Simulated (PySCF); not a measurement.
Excited-state calculation of SnH3OF

SnH3OF, computed with TDA (TPSSh)/x2c-TZVPPall, RKS, sfX2C (PySCF 2.14.0).

The geometry comes from this level: PBE0-D4/def2-TZVP.

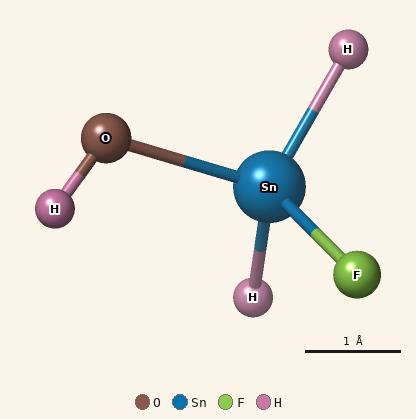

Fig. 1: The structure as given in the input (ball-and-stick view, seen at a tilt). Sticks mark near contacts.

The input (run.py):
```python
from pyscf import gto, dft, tdscf

mol = gto.Mole()
mol.atom = '''
O   -1.414400  -0.333000  -0.425000
Sn   0.302300   0.255900   0.283700
F    1.409100  -1.315100   0.302100
H   -1.368600  -0.685700  -1.316700
H    1.096100   1.317100  -0.782100
H    0.017500   0.696700   1.891900
'''
mol.charge = 0
mol.max_memory = 1860
mol.spin = 0
mol.verbose = 4
mol.basis = 'x2c-tzvppall'
mol.build()

mf = dft.RKS(mol, xc='tpssh')
mf = mf.sfx2c1e()
mf.grids.level = 4
mf.conv_tol = 1e-10
mf.kernel()
if not mf.converged:
    mf = mf.newton().run(mf.mo_coeff, mf.mo_occ)

etot = mf.e_tot
print('Final energy', etot)

td = tdscf.TDA(mf)
td.nstates = 3
td.kernel()
td.analyze()
roots = td.e * 27.211386
osc = td.oscillator_strength()
print('state   eV      nm      f')
for i, (w, f) in enumerate(zip(roots, osc), 1):
    print('%3d %9.4f %8.1f %9.5f' % (i, w, 1239.842 / w, f))
```

Run as:
```bash
OMP_NUM_THREADS=1 python run.py
```

The program's output:
```
PySCF version 2.14.0

[INPUT] num. atoms = 6
[INPUT] num. electrons = 70
[INPUT] charge = 0
[INPUT] spin (= nelec alpha-beta = 2S) = 0
[INPUT] symmetry False subgroup None
[INPUT] Mole.unit = angstrom
[INPUT] Symbol           X                Y                Z      unit          X                Y                Z       unit  Magmom
[INPUT]  1 O     -1.414400000000  -0.333000000000  -0.425000000000 AA   -2.672828630585  -0.629278799480  -0.803133602940 Bohr   0.0
[INPUT]  2 Sn     0.302300000000   0.255900000000   0.283700000000 AA    0.571264207456   0.483580915276   0.536115301539 Bohr   0.0
[INPUT]  3 F      1.409100000000  -1.315100000000   0.302100000000 AA    2.662813082125  -2.485178826416   0.570886262231 Bohr   0.0
[INPUT]  4 H     -1.368600000000  -0.685700000000  -1.316700000000 AA   -2.586279174080  -1.295785203614  -2.488202388215 Bohr   0.0
[INPUT]  5 H      1.096100000000   1.317100000000  -0.782100000000 AA    2.071328805136   2.488958278665  -1.477954802022 Bohr   0.0
[INPUT]  6 H      0.017500000000   0.696700000000   1.891900000000 AA    0.033070207180   1.316572190984   3.575172855065 Bohr   0.0

nuclear repulsion = 299.220808132641
number of shells = 21
number of NR pGTOs = 289
number of NR cGTOs = 164
basis = x2c-tzvppall
ecp = {}

******** <class 'pyscf.x2c.sfx2c1e.sfX2C1eRKS'> ********
method = sfX2C1eRKS
initial guess = minao
damping factor = 0
level_shift factor = 0
DIIS = <class 'pyscf.scf.diis.CDIIS'>
diis_start_cycle = 1
diis_space = 8
diis_damp = 0
SCF conv_tol = 1e-10
SCF conv_tol_grad = None
SCF max_cycles = 50
direct_scf = True
direct_scf_tol = 1e-13
XC library pyscf.dft.libxc version 7.0.0
    S. Lehtola, C. Steigemann, M. J.T. Oliveira, and M. A.L. Marques.,  SoftwareX 7, 1–5 (2018)
XC functionals = tpssh
radial grids:
    Treutler-Ahlrichs [JCP 102, 346 (1995); DOI:10.1063/1.469408] (M4) radial grids

becke partition: Becke, JCP 88, 2547 (1988); DOI:10.1063/1.454033
pruning grids: <function nwchem_prune>
grids dens level: 4
symmetrized grids: False
atomic radii adjust function: <function treutler_atomic_radii_adjust>
small_rho_cutoff = 0

******** <class 'pyscf.x2c.sfx2c1e.SpinFreeX2CHelper'> ********
approx = 1e
xuncontract = 1
Set gradient conv threshold to 1e-05
Initial guess from minao.
tot grids = 136352
init E= -6353.51853669869
  HOMO = -0.348763854370109  LUMO = -0.0921373454900345  gap/eV = 6.98316
cycle= 1 E= -6353.32298637059  delta_E= 0.196  |g|= 1.08  |ddm|= 2.22
  HOMO = -0.101975228805188  LUMO = -0.0300248435642542  gap/eV = 1.95787
cycle= 2 E= -6352.25977308886  delta_E= 1.06  |g|= 2.54  |ddm|=  2.5
  HOMO = -0.30760299480935  LUMO = -0.039510253596114  gap/eV = 7.29518
cycle= 3 E= -6353.52339396031  delta_E= -1.26  |g|= 0.139  |ddm|= 2.07
  HOMO = -0.281396002904582  LUMO = -0.0371645361678026  gap/eV = 6.64588
cycle= 4 E= -6353.52362661516  delta_E= -0.000233  |g|= 0.168  |ddm|= 0.215
  HOMO = -0.296318143184164  LUMO = -0.0370707016840373  gap/eV = 7.05448
cycle= 5 E= -6353.52828345563  delta_E= -0.00466  |g|= 0.0323  |ddm|= 0.101
  HOMO = -0.296216033837292  LUMO = -0.0362131307708507  gap/eV = 7.07504
cycle= 6 E= -6353.52846742971  delta_E= -0.000184  |g|= 0.00621  |ddm|= 0.0227
  HOMO = -0.296977135073694  LUMO = -0.0360431246896931  gap/eV = 7.10038
cycle= 7 E= -6353.52847481618  delta_E= -7.39e-06  |g|= 0.00113  |ddm|= 0.00507
  HOMO = -0.297085337284552  LUMO = -0.0361440247249512  gap/eV = 7.10057
cycle= 8 E= -6353.5284750192  delta_E= -2.03e-07  |g|= 0.000252  |ddm|= 0.000976
  HOMO = -0.297062116148634  LUMO = -0.0361378469573631  gap/eV = 7.10011
cycle= 9 E= -6353.52847502896  delta_E= -9.76e-09  |g|= 8.03e-05  |ddm|= 0.000289
  HOMO = -0.297063705517213  LUMO = -0.0361402673698941  gap/eV = 7.10009
cycle= 10 E= -6353.52847502971  delta_E= -7.53e-10  |g|= 1.17e-05  |ddm|= 7.35e-05
  HOMO = -0.297063338838703  LUMO = -0.0361393315001679  gap/eV = 7.10010
cycle= 11 E= -6353.52847502975  delta_E= -3.27e-11  |g|= 2.19e-06  |ddm|= 9.77e-06
  HOMO = -0.297062935809621  LUMO = -0.0361391806465422  gap/eV = 7.10010
```

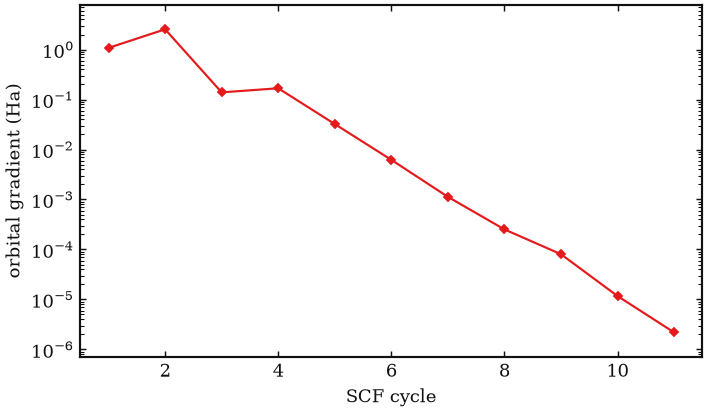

Fig. 2: Convergence of the self-consistent field: orbital gradient against the SCF cycle. The residual comes down, with one marked jump up, by a factor of about 2.5, at step 2.

```
Extra cycle  E= -6353.52847502973  delta_E= 1.27e-11  |g|= 3.32e-06  |ddm|= 4.28e-06
converged SCF energy = -6353.52847502973
Final energy -6353.528475029734

******** <class 'pyscf.tdscf.rks.TDA'> for <class 'pyscf.x2c.sfx2c1e.sfX2C1eRKS'> ********
nstates = 3 singlet
deg_eia_thresh = 1.000e-03
wfnsym = None
conv_tol = 1e-05
eigh lindep = 1e-12
eigh level_shift = 0
eigh max_cycle = 100

Excitation energies (eV)
[6.56651388 6.99426148 7.34273875]

** Singlet excitation energies and oscillator strengths **
      35 -> 36        0.68271
      34 -> 36       -0.29506
      35 -> 36       -0.10275
      35 -> 37       -0.62100
      34 -> 36       -0.29526
      35 -> 37        0.17045
      35 -> 38        0.60628

** Transition electric dipole moments (AU) **
state          X           Y           Z        Dip. S.      Osc.
  1         0.0168      0.4385     -0.2118      0.2374      0.0382
  2        -0.0611     -0.0142      0.0860      0.0113      0.0019
  3        -0.2096     -0.1408     -0.0657      0.0681      0.0122

** Transition velocity dipole moments (imaginary part, AU) **
state          X           Y           Z        Dip. S.      Osc.
  1         0.0017      0.0789     -0.0415      0.0079      0.0219
  2        -0.0457     -0.0028      0.0030      0.0021      0.0055
  3        -0.0374     -0.0470      0.0079      0.0037      0.0091

** Transition magnetic dipole moments (imaginary part, AU) **
state          X           Y           Z
  1        -0.3847      0.1951      0.2534
  2         0.1138      0.1551      0.6543
  3         0.5618     -0.5640      0.0175
state   eV      nm      f
  1    6.5665    188.8   0.03819
  2    6.9943    177.3   0.00194
  3    7.3427    168.9   0.01225
```

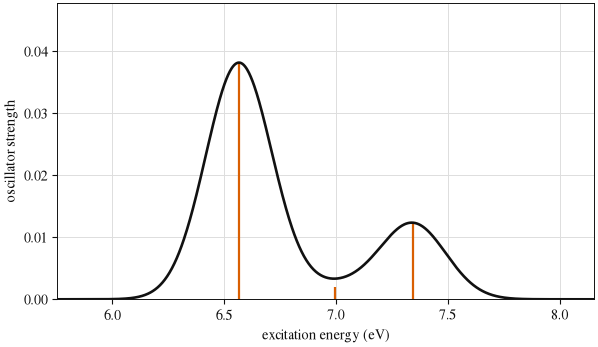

Fig. 3: Computed excitations as sticks (degenerate states added up, dark ones marked on the axis), with a Gaussian envelope of 0.35 eV full width at half maximum, scaled to the tallest. Of the 3 states the lowest lies at 6.57 eV (f = 0.038); the strongest line is at 6.57 eV, or 189 nm (f = 0.038).

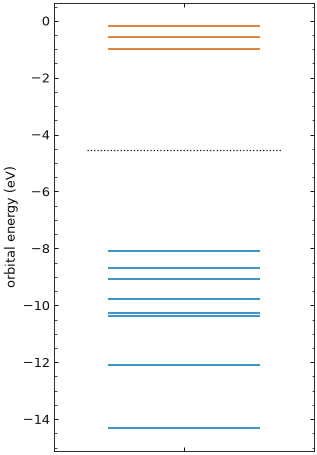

Fig. 4: Orbital energies near the frontier; the dotted line parts filled from empty levels, and levels within 0.02 eV of each other stand side by side. Highest filled −8.08 eV, lowest empty −0.98 eV, 7.10 eV apart.

Summary:

- outcome: converged
- total energy: −6353.528475 hartree
- basis functions: 164
- HOMO: −8.08 eV
- LUMO: −0.98 eV
- dipole moment: 2.25 D
- lowest excitation: 6.57 eV
- hardware: 1 thread of Arm Neoverse V1, 24 GiB of memory available, shared host
- wall time: 14 min
- peak memory: 1.7 GiB
